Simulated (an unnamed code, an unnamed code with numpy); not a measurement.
# SrCl2: doping and the phonons, part 2 of 2

Aim: how do added electrons or holes change the phonons of SrCl2? The cell was relaxed beforehand at this level; its volume lies 7.4 % under that of the starting entry.

unnamed code; DFT LDA, scalar-relativistic, plane waves, PAW.

So far. Step 2 (Tight relaxation): Little changed from the start: no atom moved by 0.005 Å and no cell edge by 0.1 %. The relaxed cell has a = 6.800 Å (conventional setting).

## (8) Phonons, charge -0.03 e/cell

File input.yaml:

```yaml
crystal:
  lattice:
    - [0.0, 3.4001734454, 3.4001734454]
    - [3.4001734454, 0.0, 3.4001734454]
    - [3.4001734454, 3.4001734454, 0.0]
  atoms:
    - { symbol: Sr, position: [0.0, 0.0, 0.0] }
    - { symbol: Cl, position: [0.25, 0.25, 0.25] }
    - { symbol: Cl, position: [0.75, 0.75, 0.75] }
total_charge: -0.03
kpoints:
  mp_grid: { grid: [10, 10, 10] }
hamiltonian:
  xc: lda
scf:
  occupations: { method: fermi_dirac, width: 0.05 }
  n_extra_bands: 9
output:
  eigenvalues: true
phonons:
  method: dfpt
```

The run is started by

```console
> dft run input.yaml --threads 4 --pin off --max-ram 8192MiB --backend cpu --events-out ev --progress --plain --runs-dir out
```

Numbers of over 12 decimals in the logs are rounded to 6 here.

Output:

```text
[...]
Crystal: 3 atoms, lattice volume = 78.620 Å³
Basis set: ecut = 420 eV, 1471 PW (Γ), exchange–correlation on 72×72×72 points (8 copies of the dense FFT grid, shifted against one another)
Bands: 22, of which v1, the nominal top of the filled ones, is band 12 counted from 1 (11 counted from 0)
Symmetry: 48 space group operations
k-points: 102 of 1000 (irreducible under 8 space group operations, time reversal used)
[...]
k-point 2: bands = [... 8 lower, 1.4606, 2.7410, 2.9885, 2.9885, 9.6266, 9.7368, 9.7368, 11.3359, ... 6 higher]
  k-point 101: bands = [... 8 lower, 1.9932, 2.4870, 3.2235, 3.5062, 9.3972, 10.5795, 10.7329, 10.9262, ... 6 higher]
[...]
ASR residual: 5.973e-5 → 0.000e0 eV/Å²; symmetrization residual: 2.613e-6 eV/Å²
  ASR residual per site (eV/Å²): 5.97e-5 3.23e-5 3.23e-5
  Γ frequencies (cm⁻¹): 0.00 0.00 0.00 155.76 155.76 155.76 192.94 192.94 192.94
[...]
[key lines of the parts left out:]
SCF converged after 10 iterations
Free energy (F): -5539.832149 eV
Fermi energy:    8.809989 eV
```

It took 9.3 s on 4 threads of Arm Neoverse V2, shared host; peak memory 0.74 GiB.

## (9) Ground state, charge 0 e/cell

input.yaml: that of step 8 with these lines changed.

```diff
@@ -9,3 +9,2 @@
     - { symbol: Cl, position: [0.75, 0.75, 0.75] }
-total_charge: -0.03
 kpoints:
@@ -18,4 +17,5 @@
 output:
+  forces: true
+  stress: true
   eigenvalues: true
-phonons:
-  method: dfpt
+  populations: true
```

Output:

```text
[...]
Crystal: 3 atoms, lattice volume = 78.620 Å³
Basis set: ecut = 420 eV, 1471 PW (Γ)
Bands: 21, of which v1, the nominal top of the filled ones, is band 12 counted from 1 (11 counted from 0)
Symmetry: 48 space group operations
[...]
k-points: 47 of 1000
[...]
k-point 2: bands = [... 8 lower, 1.4709, 2.7518, 2.9989, 2.9989, 9.6479, 9.7446, 9.7446, 11.3466, ... 5 higher]
  k-point 46: bands = [... 8 lower, 2.0035, 2.4973, 3.2334, 3.5166, 9.4127, 10.5870, 10.7383, 10.9320, ... 5 higher]
--- Löwdin populations: 3 sites ---
  site symbol       q [e]
     0     Sr      8.3715
     1     Cl      7.7020
     2     Cl      7.7020
  spilling = 0.009355 (of n_electrons = 24.000000)
[key lines of the parts left out:]
SCF converged after 6 iterations
Free energy (F): -5540.094534 eV
Fermi energy:    6.203969 eV
P = ⅓ Tr σ = -0.0036 GPa (-0.036 kbar)
```

Elapsed: 1.2 s, on 4 threads; peak memory 0.44 GiB; 4.2 s of CPU time.

At this level the gap is 5.10 eV on the k-mesh of the self-consistent run, which can miss the band edges.

## (10) Phonons, charge 0 e/cell

input.yaml: that of step 9 with these lines changed.

```diff
@@ -17,5 +17,4 @@
 output:
-  forces: true
-  stress: true
   eigenvalues: true
-  populations: true
+phonons:
+  method: dfpt
```

Output:

```text
[...]
Crystal: 3 atoms, lattice volume = 78.620 Å³
Basis set: ecut = 420 eV, 1471 PW (Γ), exchange–correlation on 72×72×72 points (8 copies of the dense FFT grid, shifted against one another)
Bands: 21, of which v1, the nominal top of the filled ones, is band 12 counted from 1 (11 counted from 0)
Symmetry: 48 space group operations
k-points: 102 of 1000 (irreducible under 8 space group operations, time reversal used)
[...]
k-point 2: bands = [... 8 lower, 1.4709, 2.7518, 2.9989, 2.9989, 9.6479, 9.7446, 9.7446, 11.3466, ... 5 higher]
  k-point 101: bands = [... 8 lower, 2.0035, 2.4972, 3.2334, 3.5165, 9.4127, 10.5870, 10.7383, 10.9320, ... 5 higher]
[...]
ASR residual: 1.311e-4 → 0.000e0 eV/Å²; symmetrization residual: 3.995e-6 eV/Å²
  ASR residual per site (eV/Å²): 1.31e-4 4.41e-5 4.41e-5
  Γ frequencies (cm⁻¹): 0.00 0.00 0.00 155.21 155.21 155.21 191.41 191.41 191.41
[...]
[key lines of the parts left out:]
SCF converged after 7 iterations
Free energy (F): -5540.094534 eV
Fermi energy:    6.203949 eV
```

Wall time 8.5 s (4 threads); peak memory 0.72 GiB.

## (11) Self-consistent run, charge 0.03 e/cell

input.yaml: that of step 10 with these lines changed.

```diff
@@ -9,2 +9,3 @@
     - { symbol: Cl, position: [0.75, 0.75, 0.75] }
+total_charge: 0.03
 kpoints:
@@ -17,4 +18,5 @@
 output:
+  forces: true
+  stress: true
   eigenvalues: true
-phonons:
-  method: dfpt
+  populations: true
```

Output:

```text
[...]
Crystal: 3 atoms, lattice volume = 78.620 Å³
Basis set: ecut = 420 eV, 1471 PW (Γ)
Bands: 21, of which v1, the nominal top of the filled ones, is band 12 counted from 1 (11 counted from 0)
Symmetry: 48 space group operations
[...]
k-points: 47 of 1000
[...]
k-point 2: bands = [... 8 lower, 1.4581, 2.7366, 2.9826, 2.9826, 9.6559, 9.7529, 9.7529, 11.3540, ... 5 higher]
  k-point 46: bands = [... 8 lower, 1.9898, 2.4823, 3.2162, 3.4977, 9.4224, 10.5982, 10.7438, 10.9379, ... 5 higher]
--- Löwdin populations: 3 sites ---
  site symbol       q [e]
     0     Sr      8.3699
     1     Cl      7.6893
     2     Cl      7.6893
  spilling = 0.009240 (of n_electrons = 23.970000)
[key lines of the parts left out:]
SCF converged after 7 iterations
Free energy (F): -5540.204561 eV
Fermi energy:    3.601682 eV
P = ⅓ Tr σ = 0.1272 GPa (1.272 kbar)
```

The job ended after 1.3 s (4 threads; peak memory 0.45 GiB).

## (12) Phonons, charge 0.03 e/cell

input.yaml: that of step 11 with these lines changed.

```diff
@@ -18,5 +18,4 @@
 output:
-  forces: true
-  stress: true
   eigenvalues: true
-  populations: true
+phonons:
+  method: dfpt
```

Output:

```text
[...]
Crystal: 3 atoms, lattice volume = 78.620 Å³
Basis set: ecut = 420 eV, 1471 PW (Γ), exchange–correlation on 72×72×72 points (8 copies of the dense FFT grid, shifted against one another)
Bands: 21, of which v1, the nominal top of the filled ones, is band 12 counted from 1 (11 counted from 0)
Symmetry: 48 space group operations
k-points: 102 of 1000 (irreducible under 8 space group operations, time reversal used)
[...]
k-point 2: bands = [... 8 lower, 1.4581, 2.7365, 2.9825, 2.9825, 9.6558, 9.7528, 9.7528, 11.3539, ... 5 higher]
  k-point 101: bands = [... 8 lower, 1.9897, 2.4822, 3.2161, 3.4977, 9.4223, 10.5981, 10.7437, 10.9377, ... 5 higher]
[...]
ASR residual: 3.995e-5 → 0.000e0 eV/Å²; symmetrization residual: 4.009e-6 eV/Å²
  ASR residual per site (eV/Å²): 3.99e-5 1.51e-5 1.51e-5
  Γ frequencies (cm⁻¹): 0.00 0.00 0.00 154.64 154.64 154.64 190.45 190.45 190.45
[...]
[key lines of the parts left out:]
SCF converged after 10 iterations
Free energy (F): -5540.204562 eV
Fermi energy:    3.601624 eV
```

Run time: 8.9 s. Hardware: 4 threads; peak memory 0.73 GiB.

## (13) Ground state, charge 0.12 e/cell

input.yaml: that of step 12 with these lines changed.

```diff
@@ -9,3 +9,3 @@
     - { symbol: Cl, position: [0.75, 0.75, 0.75] }
-total_charge: 0.03
+total_charge: 0.12
 kpoints:
@@ -18,4 +18,5 @@
 output:
+  forces: true
+  stress: true
   eigenvalues: true
-phonons:
-  method: dfpt
+  populations: true
```

Output:

```text
[...]
Crystal: 3 atoms, lattice volume = 78.620 Å³
Basis set: ecut = 420 eV, 1471 PW (Γ)
Bands: 21, of which v1, the nominal top of the filled ones, is band 12 counted from 1 (11 counted from 0)
Symmetry: 48 space group operations
[...]
k-points: 47 of 1000
[...]
k-point 2: bands = [... 8 lower, 1.4197, 2.6909, 2.9335, 2.9335, 9.6796, 9.7771, 9.7771, 11.3757, ... 5 higher]
  k-point 46: bands = [... 8 lower, 1.9485, 2.4371, 3.1646, 3.4413, 9.4510, 10.6312, 10.7599, 10.9549, ... 5 higher]
--- Löwdin populations: 3 sites ---
  site symbol       q [e]
     0     Sr      8.3653
     1     Cl      7.6511
     2     Cl      7.6511
  spilling = 0.008900 (of n_electrons = 23.880000)
[key lines of the parts left out:]
SCF converged after 6 iterations
Free energy (F): -5540.520824 eV
Fermi energy:    3.443258 eV
P = ⅓ Tr σ = 0.5369 GPa (5.369 kbar)
```

Elapsed: 1.3 s, on 4 threads; peak memory 0.45 GiB.

## (14) Phonons, charge 0.12 e/cell

input.yaml: that of step 13 with these lines changed.

```diff
@@ -18,5 +18,4 @@
 output:
-  forces: true
-  stress: true
   eigenvalues: true
-  populations: true
+phonons:
+  method: dfpt
```

Output:

```text
[...]
Crystal: 3 atoms, lattice volume = 78.620 Å³
Basis set: ecut = 420 eV, 1471 PW (Γ), exchange–correlation on 72×72×72 points (8 copies of the dense FFT grid, shifted against one another)
Bands: 21, of which v1, the nominal top of the filled ones, is band 12 counted from 1 (11 counted from 0)
Symmetry: 48 space group operations
k-points: 102 of 1000 (irreducible under 8 space group operations, time reversal used)
[...]
k-point 2: bands = [... 8 lower, 1.4197, 2.6909, 2.9335, 2.9335, 9.6796, 9.7771, 9.7771, 11.3757, ... 5 higher]
  k-point 101: bands = [... 8 lower, 1.9485, 2.4371, 3.1646, 3.4413, 9.4510, 10.6312, 10.7599, 10.9549, ... 5 higher]
[...]
ASR residual: 9.782e-5 → 0.000e0 eV/Å²; symmetrization residual: 4.072e-6 eV/Å²
  ASR residual per site (eV/Å²): 9.51e-5 9.78e-5 9.78e-5
  Γ frequencies (cm⁻¹): 0.00 0.00 0.00 153.12 153.12 153.12 187.46 187.46 187.46
[...]
[key lines of the parts left out:]
SCF converged after 7 iterations
Free energy (F): -5540.520824 eV
Fermi energy:    3.443262 eV
```

Elapsed: 8.8 s, on 4 threads; peak memory 0.73 GiB; 33 s of CPU time.

## (15) Self-consistent run, charge 0.3 e/cell

input.yaml: that of step 14 with these lines changed.

```diff
@@ -9,3 +9,3 @@
     - { symbol: Cl, position: [0.75, 0.75, 0.75] }
-total_charge: 0.12
+total_charge: 0.3
 kpoints:
@@ -18,4 +18,5 @@
 output:
+  forces: true
+  stress: true
   eigenvalues: true
-phonons:
-  method: dfpt
+  populations: true
```

Output:

```text
[...]
Crystal: 3 atoms, lattice volume = 78.620 Å³
Basis set: ecut = 420 eV, 1471 PW (Γ)
Bands: 21, of which v1, the nominal top of the filled ones, is band 12 counted from 1 (11 counted from 0)
Symmetry: 48 space group operations
[...]
k-points: 47 of 1000
[...]
k-point 2: bands = [... 8 lower, 1.3427, 2.5993, 2.8352, 2.8352, 9.7276, 9.8253, 9.8253, 11.4189, ... 5 higher]
  k-point 46: bands = [... 8 lower, 1.8658, 2.3468, 3.0613, 3.3287, 9.5086, 10.6969, 10.7918, 10.9888, ... 5 higher]
--- Löwdin populations: 3 sites ---
  site symbol       q [e]
     0     Sr      8.3559
     1     Cl      7.5744
     2     Cl      7.5744
  spilling = 0.008238 (of n_electrons = 23.700000)
[key lines of the parts left out:]
SCF converged after 6 iterations
Free energy (F): -5541.120945 eV
Fermi energy:    3.234484 eV
P = ⅓ Tr σ = 1.3868 GPa (13.868 kbar)
```

Elapsed: 1.3 s, on 4 threads; peak memory 0.45 GiB; 4.6 s of CPU time.

## (16) Phonons, charge 0.3 e/cell

input.yaml: that of step 15 with these lines changed.

```diff
@@ -18,5 +18,4 @@
 output:
-  forces: true
-  stress: true
   eigenvalues: true
-  populations: true
+phonons:
+  method: dfpt
```

Output:

```text
[...]
Crystal: 3 atoms, lattice volume = 78.620 Å³
Basis set: ecut = 420 eV, 1471 PW (Γ), exchange–correlation on 72×72×72 points (8 copies of the dense FFT grid, shifted against one another)
Bands: 21, of which v1, the nominal top of the filled ones, is band 12 counted from 1 (11 counted from 0)
Symmetry: 48 space group operations
k-points: 102 of 1000 (irreducible under 8 space group operations, time reversal used)
[...]
k-point 2: bands = [... 8 lower, 1.3427, 2.5993, 2.8352, 2.8352, 9.7276, 9.8253, 9.8253, 11.4189, ... 5 higher]
  k-point 101: bands = [... 8 lower, 1.8658, 2.3468, 3.0613, 3.3287, 9.5086, 10.6969, 10.7918, 10.9888, ... 5 higher]
[...]
ASR residual: 3.264e-4 → 0.000e0 eV/Å²; symmetrization residual: 3.877e-6 eV/Å²
  ASR residual per site (eV/Å²): 3.26e-4 1.80e-5 1.80e-5
  Γ frequencies (cm⁻¹): 0.00 0.00 0.00 151.33 151.33 151.33 181.25 181.25 181.25
[...]
[key lines of the parts left out:]
SCF converged after 7 iterations
Free energy (F): -5541.120946 eV
Fermi energy:    3.234485 eV
```

Elapsed: 8.9 s, on 4 threads; peak memory 0.73 GiB.

## (17) The series

This step: DFT LDA, scalar-relativistic, plane waves, PAW (unnamed code with numpy post-processing).

At the cell of the ground state; adiabatic phonons, no LO-TO term. Series, by row:

```
cell charge x on a uniform background (positive: holes) (e/cell)  carriers (cm^-3)  pressure change (GPa)  gap between the band sets (eV)  Fermi level - valence top (eV)  largest force component (eV/Å)  highest Γ mode (cm⁻¹)  lowest optical Γ mode (cm⁻¹)  lowest mode off Γ (cm⁻¹)
                                                            -0.3           3.82e21                 -1.276                           5.055                            5.53                               0                  200.5                         157.6                         -
                                                           -0.12           1.53e21                 -0.547                           5.081                           5.368                               0                  196.3                         156.9                         -
                                                           -0.03           3.82e20                 -0.153                           5.096                           5.199                               0                  192.9                         155.8                         -
                                                               0                 0                      0                           5.101                               -                               0                  191.4                         155.2                         -
                                                            0.03           3.82e20                  0.131                           5.131                        -9.00e-4                               0                  190.4                         154.6                         -
                                                            0.12           1.53e21                  0.541                            5.22                         -0.1016                               0                  187.5                         153.1                         -
                                                             0.3           3.82e21                   1.39                           5.399                         -0.1955                               0                  181.2                         151.3                         -
```

Table of frequency by cell charge x on a uniform background (positive: holes):

```
cell charge x on a uniform background (positive: holes) (e/cell)  highest Γ mode (cm⁻¹)  lowest optical Γ mode (cm⁻¹)
                                                          -0.300                    200                           158
                                                          -0.120                    196                           157
                                                          -0.030                    193                           156
                                                           0.000                    191                           155
                                                           0.030                    190                           155
                                                           0.120                    188                           153
                                                           0.300                    181                           151
```

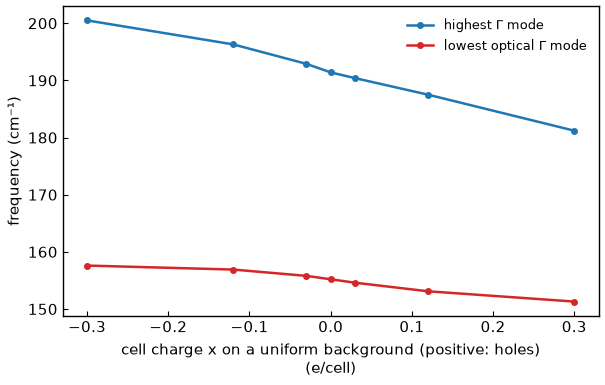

Frequency, plotted against cell charge x on a uniform background (positive: holes).

## (18) Summary of results

| Item | Value |
| --- | --- |
| cell charge x on a uniform background (positive: holes) (e/cell), first and last | -0.3 and 0.3 |
| pressure change (GPa), first and last | -1.276 and 1.39 |
| gap between the band sets (eV), first and last | 5.055 and 5.399 |
| Fermi level - valence top (eV), first and last | 5.530 and -0.1955 |
| highest Γ mode (cm⁻¹), first and last | 200.5 and 181.2 |
| lowest optical Γ mode (cm⁻¹), first and last | 157.6 and 151.3 |

With electrons at 3.8e21 cm⁻³ the highest zone-centre frequency rises by 4.8 %. With holes at 3.8e21 cm⁻³ the highest zone-centre frequency falls by 5.3 %. The highest zone-centre frequency goes from 191 to 181 cm⁻¹ at the last point. Frequencies are ranked by size, not followed by pattern, so where modes cross a single mode can soften far more than these figures show. In the members of the series only the zone centre was solved for the phonons. The ions stay at the places of the neutral crystal. The added charge is neutralised by a uniform background, so no dopant atoms are present, and the pressure of such a cell depends on that convention. Spin–orbit coupling is left out, which can shift and split bands of the heavier elements.

[Launcher and loader lines and one remark on files are left out of these logs.]

[Logs are printed without paths, hosts, clocks, repeated set-up lines and the standing remarks that a program may print on its own settings, such as how far it seeks lower states.]

[Hosts, paths, dates, database ids (printed as entryN), source tags and the programs' standing remarks are cut or masked in the printed files.]
